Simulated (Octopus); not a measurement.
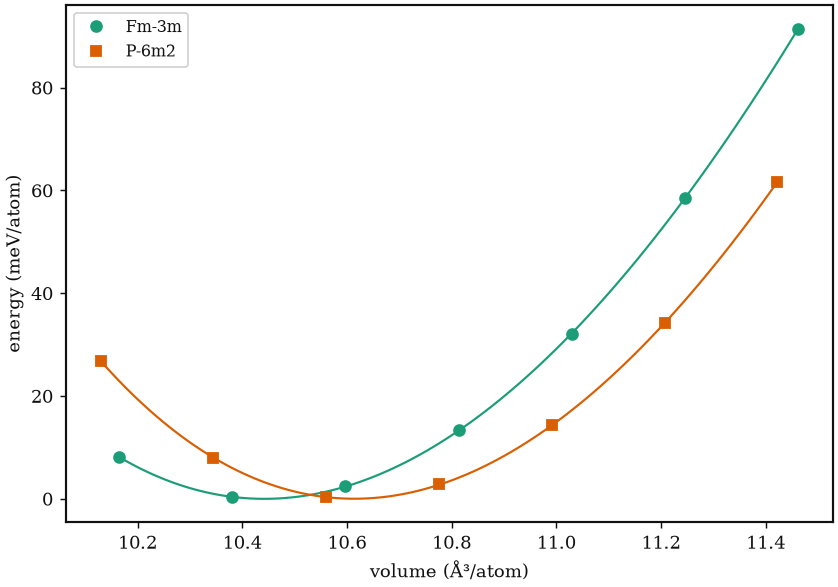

The plot gives the computed energy against volume, with one curve for each structure, for TaN. Each energy curve has its own zero, so the curves don't rank the structures.

Computed with Octopus 16.4: DFT on a real-space grid with pseudopotentials, no spin polarisation; energies at scaled volumes of the given cell, shape and fractions fixed, counted from the fit's minimum, third-order Birch-Murnaghan fit. Level: PBEsol.

- occupations: Fermi–Dirac
- smearing width: 0.05 eV
- potentials: pseudodojo_pbesol

Settings that differ: Fm-3m: k mesh 10×10×10; P-6m2: k mesh 10×10×9.

### Order the curves by fitted equilibrium volume, smallest first.

Fm-3m 10.442, P-6m2 10.614 Å³/atom.

### Order the curves by fitted bulk modulus, smallest first.

Fm-3m 339.8, P-6m2 360.7 GPa.

Time and hardware: 16 timed runs behind this (PBEsol equation of state; inputs of 2 atoms) needed 3 to 41 min of wall time each (median 5.6 min), on one thread of Arm Neoverse V1 or Intel Xeon 6975P-C (Granite Rapids). The hosts were shared, so the times are rough.
